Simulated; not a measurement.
# Atoms in CdCl₂

CdCl₂ (space group P4̄m2, No. 115), a = 3.986 Å and c = 5.658 Å. Cell and atoms were relaxed with PBEsol.

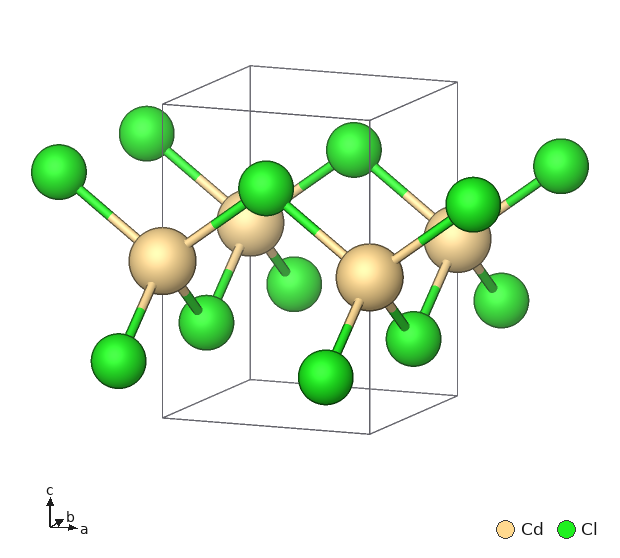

The frame is the conventional cell. Atoms beyond the cell are drawn where they complete the neighbours of those inside.

## Questions

1. By how many Cl atoms is Cd surrounded, and in which shape?
2. And seen from Cl: to which atoms is it bound?
3. Which formula do these two numbers give?

## Answers

1. Four Cl, at the corners of a tetrahedron, 2.47 Å away.
2. To two Cd.
3. Each Cd has 4 bonds to Cl and each Cl has 2 to Cd, so there are 4/2 = 2 Cl for each Cd: CdCl₂.

This is not the usual form of CdCl₂, which has the space group R3̄m.

Cost of the run (cell relaxation, PBEsol, CdCl2, 3 atoms, k-mesh 6×6×6, cutoff 420 eV): 40 s of wall time on 2 threads of Intel Xeon Platinum 8259CL at 2.50GHz (Skylake/Cascade Lake), shared host.
